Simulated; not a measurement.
## CsCaBr3 (Pm-3m): the host for defect calculations

Aim: the runs on the perfect crystal CsCaBr3 (Pm-3m) that a defect calculation needs first.

Program: an electronic-structure code. Level of theory: plane-wave PAW DFT, PBEsol; relaxation of the host's cell and atoms, in the first sound run; inputs show where later runs differ. Results are calculated unless marked as measured.

## 1. Starting point

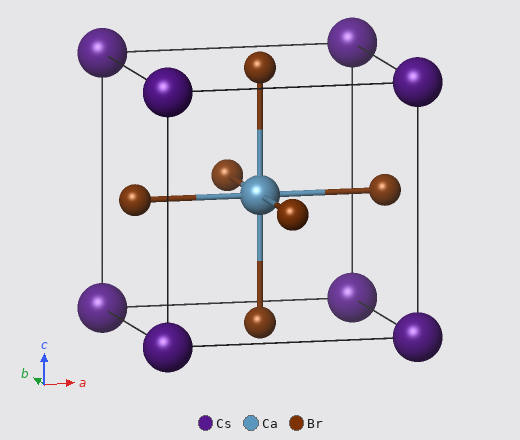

The starting structure, seen slightly off an axis (caesium purple, calcium blue, bromine brown). Some periodic images of atoms are drawn too.

## 2. Host cell relaxation

Cell and atoms are relaxed together, until forces and stress fall under their thresholds.

Contents of cell/input.yaml:

```yaml
crystal:
  lattice:
    - [5.7086657, 0.0, 0.0]
    - [0.0, 5.7086657, 0.0]
    - [0.0, 0.0, 5.7086657]
  atoms:
    - { symbol: Cs, position: [0.0, 0.0, 0.0] }
    - { symbol: Ca, position: [0.5, 0.5, 0.5] }
    - { symbol: Br, position: [0.5, 0.0, 0.5] }
    - { symbol: Br, position: [0.0, 0.5, 0.5] }
    - { symbol: Br, position: [0.5, 0.5, 0.0] }
basis:
  ecutwfc: 420
  xc_grid: 2
hamiltonian:
  xc: pbesol
kpoints:
  mp_grid: { grid: [5, 5, 5] }
scf:
  occupations: { method: fixed }
  max_iter: 100
relax:
  f_tol: 0.005
  max_steps: 60
  cell: {}
output:
  forces: true
  stress: true
checkpoint:
  write: "../cell.run"
  compress: false
  write_wavefunctions: false
  write_every: 100000
```

The run is started by

```console
$ dft run input.yaml --threads 2 --pin off --max-ram 3768MiB --backend cpu --events-out ev --progress --plain --runs-dir out
```

Numbers of over 12 decimals in the logs are rounded to 6 here.

Log:

```text
[... repeated set-up lines and file paths are left out, and long positions are rounded to six places ...]
Engine: dft, aarch64-unknown-linux-gnu
Pseudopotentials: kind: paw
Pseudopotential: Cs, paw, valence charge 9, recommended cutoff 420 eV (normal), Cs.paw
Pseudopotential: Ca, paw, valence charge 10, recommended cutoff 420 eV (normal), Ca.paw
Pseudopotential: Br, paw, valence charge 7, recommended cutoff 420 eV (normal), Br.paw
Functional definition: PBEsol
  exchange = pbesol_x
  correlation = pbesol_c
Crystal: 5 atoms, lattice volume = 186.039 Å³
Basis set: ecut = 420 eV, 3695 PW (Γ), exchange–correlation on 80×80×80 points (8 copies of the dense FFT grid, shifted against one another)
Bands: 25, of which v1, the nominal top of the filled ones, is band 20 counted from 1 (19 counted from 0)
Symmetry: 48 space group operations
Space group: Pm-3m (ITA 221), of the structure as read, at distance tolerance 5.7e-5 Å
k-points: 10 of 125
Non-local potential: Cs, projectors of the file, l = 0: 3, l = 1: 2, l = 2: 2, l = 3: 2
Non-local potential: Ca, projectors of the file, l = 0: 3, l = 1: 2, l = 2: 2
Non-local potential: Br, projectors of the file, l = 0: 2, l = 1: 2, l = 2: 2
PAW form: soft (Blöchl's): semilocal exchange-correlation on the pseudo side does not see the compensation charge
PAW frozen core: Cs, regenerated for the run's functional, and the local potential with it (the file was generated under x = pbe(κ = 0.804, μ = 0.219515), c = pbe(β = 0.066725))
PAW frozen core: Ca, regenerated for the run's functional, and the local potential with it (the file was generated under x = pbe(κ = 0.804, μ = 0.219515), c = pbe(β = 0.066725))
PAW frozen core: Br, regenerated for the run's functional, and the local potential with it (the file was generated under x = pbe(κ = 0.804, μ = 0.219515), c = pbe(β = 0.066725))
PAW one-centre angular grid: Cs, 194 points (default); XC on 64 Gauss nodes
PAW one-centre angular grid: Ca, 110 points (default); XC on 64 Gauss nodes
PAW one-centre angular grid: Br, 110 points (default); XC on 64 Gauss nodes
Initial density: superposition of atomic densities (neutral atoms: chi_scale 0, normalization atom), corrected by the library's trained network
Initial wavefunctions: pseudopotential atomic-orbital guess
Functional: x = pbesol(κ = 0.804, μ = 0.123457), c = pbesol(β = 0.046)
SCF iter   1: F=—  HF=-15598.856505 eV  |F-HF|=—  |Δ(HF+E_count)|=         —  Δρ=1.79e-3  dr2=7.85e-3  ethr=1.77e-3  ⟨swp⟩=6.4  Hψ=1145  notcnv=0  defer=24
preconditioner: auto → Resta (q_TF=auto, 2.112 Å⁻¹)  ε∞=3.1  [insulator: Δε(μ)=4.344 eV  Ē_g=10.335 eV  n_scr=26 (ndim 8)  ℏωp=14.9 eV  f_vac=0.033  ε∞_Penn≈3.1]
SCF iter   2: F=—  HF=-15598.855847 eV  |F-HF|=—  |Δ(HF+E_count)|=   6.58e-4  Δρ=9.40e-4  dr2=2.06e-3  ethr=1.96e-5  ⟨swp⟩=4.1  Hψ=596  notcnv=0  defer=29
SCF iter   3: F=—  HF=-15598.855953 eV  |F-HF|=—  |Δ(HF+E_count)|=   1.05e-4  Δρ=1.85e-4  dr2=4.96e-5  ethr=5.15e-6  ⟨swp⟩=2.3  Hψ=473  notcnv=0  defer=16
automatic band count: iteration 3 solves 24 bands in place of 25: the levels show a gap, and the empty bands left out lie too high to hold charge; the band table lists the bands solved (type scf.n_extra_bands for more)
SCF iter   4: F=—  HF=-15598.856057 eV  |F-HF|=—  |Δ(HF+E_count)|=   1.04e-4  Δρ=4.32e-5  dr2=7.01e-6  ethr=1.24e-7  ⟨swp⟩=2.2  Hψ=408  notcnv=0  defer=17
SCF iter   5: F=—  HF=-15598.856063 eV  |F-HF|=—  |Δ(HF+E_count)|=   6.43e-6  Δρ=1.08e-5  dr2=3.65e-7  ethr=1.75e-8  ⟨swp⟩=2.0  Hψ=386  notcnv=0  defer=17
SCF iter   6: F=-15598.856064 eV  HF=-15598.856064 eV  |F-HF|=7.84e-9  |Δ(HF+E_count)|=   4.01e-7  Δρ=3.71e-6  dr2=3.48e-8  ethr=2.50e-10  ⟨swp⟩=5.0  Hψ=1034  notcnv=0
SCF 1 converged in 6 iterations: F = -15598.856064 eV  dr2 = 3.48e-8
  greatest PAW one-centre occupation: 0.995 electrons in one spin orbital (limit 2), on the Ca atom at site 1 (counted from 0), in its partial waves of l = 0
relax step   1: F+E_penalty+E_count = -15598.85606378 eV  Δ(F+E_penalty+E_count) = +0.000e0 eV  max|allowed force component| = 3.234e-29 eV/Å  Δτ_max = 0.0000 Å  P = -0.742 GPa  Ω = 186.039 Å³  (6 SCF iters, dr2 threshold 1.00e-7 eV, accepted)
[... the SCF cycles and remarks between the steps are left out from here to the last step ...]
relax step   2: F+E_penalty+E_count = -15598.86858968 eV  Δ(F+E_penalty+E_count) = -1.253e-2 eV  max|allowed force component| = 7.294e-29 eV/Å  Δτ_max = 0.0000 Å  P = -0.363 GPa  Ω = 182.480 Å³  energy of the carried Pulay correction = +1.752e-4 eV  (5 SCF iters, dr2 threshold 5.00e-7 eV, accepted)
relax step   3: F+E_penalty+E_count = -15598.87227564 eV  Δ(F+E_penalty+E_count) = -3.686e-3 eV  max|allowed force component| = 9.361e-30 eV/Å  Δτ_max = 0.0000 Å  P = +0.027 GPa  Ω = 179.191 Å³  energy of the carried Pulay correction = +3.401e-4 eV  (5 SCF iters, dr2 threshold 3.30e-7 eV, accepted)
Initial wavefunctions: pseudopotential atomic-orbital guess (no wavefunctions were taken with the density)
iter 1 solved again at ethr=2.96e-7 eV; its pass at ethr=3.10e-3 eV (dr2=1.18e-4 eV) is discarded
SCF iter   1: F=—  HF=-15598.871842 eV  |F-HF|=—  |Δ(HF+E_count)|=         —  Δρ=2.01e-5  dr2=1.26e-7  ethr=2.96e-7  ⟨swp⟩=4.3  Hψ=2010  notcnv=0  defer=28
SCF iter   2: F=—  HF=-15598.871902 eV  |F-HF|=—  |Δ(HF+E_count)|=   5.96e-5  Δρ=1.03e-5  dr2=3.82e-8  ethr=3.15e-10  ⟨swp⟩=3.1  Hψ=529  notcnv=0  defer=24
SCF iter   3: F=—  HF=-15598.871902 eV  |F-HF|=—  |Δ(HF+E_count)|=   1.43e-7  Δρ=1.56e-6  dr2=3.44e-9  ethr=9.56e-11  ⟨swp⟩=2.0  Hψ=390  notcnv=0  defer=24
SCF iter   4: F=—  HF=-15598.871902 eV  |F-HF|=—  |Δ(HF+E_count)|=   2.78e-9  Δρ=5.81e-7  dr2=6.51e-10  ethr=8.61e-12  ⟨swp⟩=2.3  Hψ=348  notcnv=0  defer=24
SCF iter   5: F=—  HF=-15598.871902 eV  |F-HF|=—  |Δ(HF+E_count)|=   1.35e-9  Δρ=1.22e-7  dr2=5.54e-11  ethr=1.63e-12  ⟨swp⟩=2.1  Hψ=372  notcnv=0  defer=24
SCF iter   6: F=-15598.871902 eV  HF=-15598.871902 eV  |F-HF|=0.00e0  |Δ(HF+E_count)|=  1.46e-10  Δρ=6.73e-8  dr2=4.36e-12  ethr=1.00e-12  ⟨swp⟩=4.9  Hψ=930  notcnv=0
SCF 4 converged in 6 iterations: F = -15598.871902 eV  dr2 = 4.36e-12
relax step   4: F+E_penalty+E_count = -15598.87190200 eV  Δ(F+E_penalty+E_count) = +3.736e-4 eV  max|allowed force component| = 3.918e-30 eV/Å  Δτ_max = 0.0000 Å  P = +0.028 GPa  Ω = 179.191 Å³  stress off target by 2.81e-2 GPa  SCF on the basis re-selected at this cell (its energy is not comparable with the rows above)  (6 SCF iters)
basis re-selected at this cell: Δ(F+E_penalty+E_count) = +3.736e-4 eV, ΔP = +0.001 GPa vs the last step (what re-selecting the basis moved, of the pressure what is left beyond the Pulay correction that the steps carried, after the strain that the cell walked [...]
SCF converged after 6 iterations
Free energy (F): -15598.871902 eV
Harris-Foulkes:  -15598.871902 eV  (|F-HF|=0.00e0)
Internal energy: -15598.871902 eV  (E = F + TS)
E sigma→0 (E₀):  -15598.871902 eV
Fermi energy:    2.381746 eV
--- Per-component energies (eV) ---
  E_band       = -273.672489
  E_kinetic    = 822.912220
  E_local      = -1891.189783  (includes V_loc(G=0)·N_el)
  E_nonlocal   = 307.518532
  E_hartree    = 609.733225
  E_xc         = -1095.548684
  E_vxc        = -611.031620  (∫ρ·V_xc dr)
  E_paw        = -12428.633504  (= ΣΔE_a)
  E_vpaw       = -121.348253  (= ΣTr[D̂ρ^β])
  E_aug_tail   = -0.000009  (compensation charges beyond the density's cutoff)
  E_ewald      = -1924.203664
  E_core_change = 0.539765  (= ΣΔE_core)
  E_smearing   = -0.000000  (= −TS)
  E_closure    = -0.000000  (closes the sum)
  Σ components = -15598.871902   (vs F -15598.871902, Δ=0.00e0)
--- Forces (eV/Å), atoms counted from 1 ---
  atom   1  Cs    -0.00000000    -0.00000000     0.00000000
  atom   2  Ca     0.00000000     0.00000000     0.00000000
  atom   3  Br    -0.00000000    -0.00000000    -0.00000000
  atom   4  Br     0.00000000    -0.00000000     0.00000000
  atom   5  Br     0.00000000    -0.00000000     0.00000000
  max |Σ_I F_I| component: 4.21e-30 eV/Å
--- Stress (GPa, compression-positive) ---
        0.028123      -0.000000       0.000000
       -0.000000       0.028123       0.000000
        0.000000       0.000000       0.028123
  P = ⅓ Tr σ = 0.0281 GPa (0.281 kbar)
--- Relaxed structure (3 steps of the walk, 3 accepted, 1 SCFs on fresh bases) ---
  F+E_penalty+E_count = -15598.87190200 eV   max|allowed force component| = 3.918e-30 eV/Å   (the final SCF, on the basis selected at the relaxed cell)
  cell:  # Å, volume = 179.1913 Å³
    - [5.637748, 0, 0.0]
    - [0, 5.637748, 0]
    - [0, 0, 5.637748]
  atoms:
    - { symbol: Cs, position: [0, 0, 0] }
    - { symbol: Ca, position: [0.5, 0.5, 0.5] }
    - { symbol: Br, position: [0.5, 0, 0.5] }
    - { symbol: Br, position: [0, 0.5, 0.5] }
    - { symbol: Br, position: [0.5, 0.5, 0] }
```

Run time: 4.9 s. Hardware: 2 threads of Arm Neoverse V2, shared host; peak memory 0.43 GiB; 9.3 s of CPU time.

Relaxation path:

| step | energy less that of the first step (eV) | largest force component (eV/Å) | pressure (GPa) | volume (Å³) |
| --- | --- | --- | --- | --- |
| 1 | 0.0000 | 0.0000 | -0.74 | 186.04 |
| 2 | -0.0125 | 0.0000 | -0.36 | 182.48 |
| 3 | -0.0162 | 0.0000 | 0.03 | 179.19 |
| 4* | -0.0158 | 0.0000 | 0.03 | 179.19 |

Relaxation steps marked * repeat the geometry before them on a plane-wave basis chosen anew for their cell, so energy and pressure can jump there.

Forces are held to the 48 operations that the run works with; a distortion that breaks them can't arise in this run.

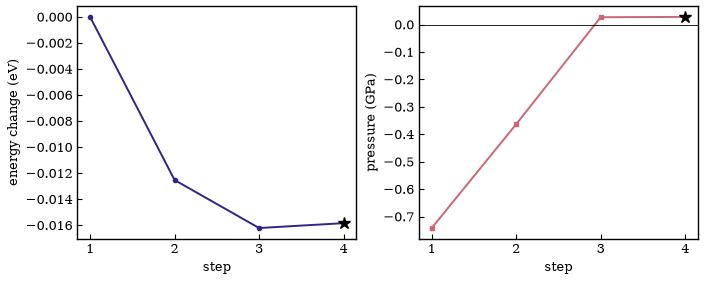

Energy and pressure along the relaxation. Stars mark steps on a basis chosen anew.

| conventional cell, symmetrised | before | after | change |
| --- | --- | --- | --- |
| a (Å) | 5.709 | 5.638 | -1.2 % |
| b (Å) | 5.709 | 5.638 | -1.2 % |
| c (Å) | 5.709 | 5.638 | -1.2 % |
| volume (Å³/atom) | 37.21 | 35.84 | -3.7 % |

The relaxed structure:

```xyz
5
Lattice="5.6377 0.0000 0.0000 0.0000 5.6377 0.0000 0.0000 0.0000 5.6377" Properties=species:S:1:pos:R:3 pbc="T T T"
Cs    0.0000    0.0000    0.0000
Ca    2.8189    2.8189    2.8189
Br    2.8189    0.0000    2.8189
Br    0.0000    2.8189    2.8189
Br    2.8189    2.8189    0.0000
```

This step gave:

| Item | Value |
| --- | --- |
| pressure | 0.02812 GPa |

The relaxation ends with a pressure of 0.03 GPa.

## 3. Dielectric tensors of the host

The response to a uniform electric field gives the electronic dielectric tensor.

This step: plane-wave PAW DFPT, PBEsol; dielectric tensors, Born charges and zone-centre modes of the host.

Contents of eps/input.yaml:

```yaml
crystal:
  lattice:
    - [5.6377478817, 0.0, 0.0]
    - [0.0, 5.6377478817, 0.0]
    - [0.0, 0.0, 5.6377478817]
  atoms:
    - { symbol: Cs, position: [0.0, 0.0, 0.0] }
    - { symbol: Ca, position: [0.5, 0.5, 0.5] }
    - { symbol: Br, position: [0.5, 0.0, 0.5] }
    - { symbol: Br, position: [0.0, 0.5, 0.5] }
    - { symbol: Br, position: [0.5, 0.5, 0.0] }
basis:
  ecutwfc: 420
hamiltonian:
  xc: pbesol
kpoints:
  mp_grid: { grid: [4, 4, 4] }
scf:
  occupations: { method: fixed }
  max_iter: 100
phonons:
  method: dfpt
  dielectric: true
  rigid_motions: translations
```

Log:

```text
[...]
Crystal: 5 atoms, lattice volume = 179.191 Å³
Basis set: ecut = 420 eV, 3431 PW (Γ), exchange–correlation on 80×80×80 points (8 copies of the dense FFT grid, shifted against one another)
Bands: 25, of which v1, the nominal top of the filled ones, is band 20 counted from 1 (19 counted from 0)
[... 1 set-up line as in the run before ...]
k-points: 30 of 64 (irreducible under 2 space group operations, time reversal used)
[...]
SCF iter   1: F=—  HF=-15598.872034 eV  |F-HF|=—  |Δ(HF+E_count)|=         —  Δρ=1.87e-3  dr2=8.08e-3  ethr=1.77e-3  ⟨swp⟩=6.6  Hψ=3394  notcnv=0  defer=72
[...]
SCF iter   8: F=-15598.871570 eV  HF=-15598.871570 eV  |F-HF|=3.46e-11  |Δ(HF+E_count)|=   2.01e-9  Δρ=1.09e-7  dr2=2.34e-11  ethr=1.00e-12  ⟨swp⟩=18.1  Hψ=6964  notcnv=0
SCF 1 converged in 8 iterations: F = -15598.871570 eV  dr2 = 2.34e-11
[...]
DFPT response loops at Γ: preconditioner auto → none (the input reference at scf.mixing.eps_inf says where Resta's filter doesn't serve); β = 0.50; Broyden in place of MSR1
── the response to a field inside a basis, on 4×4×4 k-points: an SCF that follows is theirs, and a resumed run solves both again ──
Bands: 21, of which v1, the nominal top of the filled ones, is band 20 counted from 1 (19 counted from 0)
k-points: 4 of 64
[...]
Eigensolver: Dense (4 Hₖ)
SCF iter   1: F=—  HF=-15598.862265 eV  |F-HF|=—  |Δ(HF+E_count)|=         —  Δρ=6.63e-5  dr2=1.92e-6  ethr=1.00e-1
[...]
SCF iter   3: F=-15598.862274 eV  HF=-15598.862274 eV  |F-HF|=4.81e-9  |Δ(HF+E_count)|=   2.45e-6  Δρ=1.66e-6  dr2=2.53e-9  ethr=1.49e-9
SCF 1 converged in 3 iterations: F = -15598.862274 eV  dr2 = 2.53e-9
[...]
SCF converged after 8 iterations
Free energy (F): -15598.871570 eV
[...]
Internal energy: -15598.871570 eV  (E = F + TS)
E sigma→0 (E₀):  -15598.871570 eV
Fermi energy:    2.447766 eV
[...]
--- Band table (eV; the first three rows and the last of 30) ---
[...]
[... further k-points left out ...]
--- Phonons (Γ-DFPT): 4 representative perturbations + reference, on 30 of 64 k-points (Σ response iterations 12) ---
  k mesh reduced under 2 symmetry operations, with k and −k counted as one. Each operation leaves every solved perturbation unchanged. A smaller set is not considered because the run solves the response to a homogeneous field
  ASR residual: 1.304e-4 → 0.000e0 eV/Å²; symmetrization residual: 4.861e-6 eV/Å²
  ASR residual per site (eV/Å²): 3.34e-5 1.30e-4 3.58e-5 3.58e-5 3.58e-5
  Γ frequencies (cm⁻¹): 0.00 0.00 0.00 28.67 28.67 28.67 36.25 36.25 36.25 68.71 68.71 68.71 207.57 207.57 207.57
  ε∞ (high-frequency dielectric tensor):
        3.149597    -0.000000     0.000000
       -0.000000     3.149597     0.000000
        0.000000     0.000000     3.149597
  ε⁰ (static dielectric tensor: ions relaxed, cell fixed):
       14.789580    -0.000000    -0.000000
       -0.000000    14.789580     0.000000
       -0.000000     0.000000    14.789580
  ε⁰ − ε∞ (ionic part):
       11.639983    -0.000000    -0.000000
       -0.000000    11.639983     0.000000
       -0.000000     0.000000    11.639983
  softest optical mode at Γ: 28.67 cm⁻¹; the repairs (sum rule, projections) moved no ω² at Γ by more than (1.17 cm⁻¹)²
  Born effective charges Z* (e; rows j = field, columns β = displacement):
    site 0:
         1.35502   -0.00000    0.00000
        -0.00000    1.35502    0.00000
         0.00000   -0.00000    1.35502
    site 1:
         2.47313   -0.00000    0.00000
        -0.00000    2.47313    0.00000
         0.00000   -0.00000    2.47313
    site 2:
        -0.89374   -0.00000   -0.00000
         0.00000   -2.04067    0.00000
        -0.00000    0.00000   -0.89374
    site 3:
        -2.04067    0.00000    0.00000
        -0.00000   -0.89374    0.00000
         0.00000   -0.00000   -0.89374
    site 4:
        -0.89374    0.00000    0.00000
        -0.00000   -0.89374    0.00000
         0.00000   -0.00000   -2.04067
  Z* charge neutrality: 1.014e-2 e pre-enforcement
  solved inside a basis spanned on kpoints, on 4×4×4 k-points, its susceptibility summed on 8×8×8: ε∞ is read to err by 8.8e-3, Z* by 1.5e-2 e (field_mesh: kpoints solves on kpoints); Z* is corrected for what the basis lacks
  optical modes at Γ without the LO–TO term, one row a degenerate level:
      ω (cm⁻¹)  modes    IR ((D/Å)²/amu)
         28.67      3             1.9426
         36.25      3             0.0000
         68.71      3             1.2355
        207.57      3            13.3315
  optical modes at Γ + LO–TO along q̂ = [1.0000, 0.0000, 0.0000]:
      ω (cm⁻¹)  modes    IR ((D/Å)²/amu)
         28.67      2             1.2951
         36.25      3             0.0000
         45.28      1             0.1430
         68.71      2             0.8237
         79.16      1             0.3547
        207.57      2             8.8876
        247.20      1             5.0055
  optical modes at Γ + LO–TO along q̂ = [0.0000, 1.0000, 0.0000]:
      ω (cm⁻¹)  modes    IR ((D/Å)²/amu)
         28.67      2             1.2951
         36.25      3             0.0000
         45.28      1             0.1430
         68.71      2             0.8237
         79.16      1             0.3547
        207.57      2             8.8876
        247.20      1             5.0055
  optical modes at Γ + LO–TO along q̂ = [0.0000, 0.0000, 1.0000]:
      ω (cm⁻¹)  modes    IR ((D/Å)²/amu)
         28.67      2             1.2951
         36.25      3             0.0000
         45.28      1             0.1430
         68.71      2             0.8237
         79.16      1             0.3547
        207.57      2             8.8876
        247.20      1             5.0055
```

Wall time 55 s (2 threads); peak memory 0.95 GiB; 1.8 min of CPU time.

The column dr2 measures how far the density is from self-consistency, as an energy; F and HF (Harris–Foulkes) agree once it is small.

Electronic dielectric tensor:

```
3.15 0.00 0.00
0.00 3.15 0.00
0.00 0.00 3.15
```

Static dielectric tensor:

```
14.79  0.00  0.00
 0.00 14.79  0.00
 0.00  0.00 14.79
```

The electronic dielectric tensor is isotropic, 3.15. The static dielectric tensor is isotropic, 14.79.

## 4. Outcome

- primitive cell vectors, lengths: 5.638, 5.638, 5.638 Å
- electronic dielectric constant: 3.15
- static dielectric constant: 14.79
- gap on the k-mesh of the response run (PBEsol): 4.41 eV

**Reading.** The cell shrank by 3.7 % in volume. The k-mesh can miss the band edges, so this gap is an upper bound at this level. All at zero temperature.

[Logs are printed without paths, hosts, clocks, repeated set-up lines and the standing remarks that a program may print on its own settings, such as how far it seeks lower states.]

[Hosts, paths, dates, database ids (printed as entryN), source tags and the programs' standing remarks are cut or masked in the printed files.]

[Runs of the host that timed out are not shown.]

[For some hosts the program warned that the k-mesh of the response run may be too coarse for force constants and the static dielectric constant; such warnings are not always shown.]
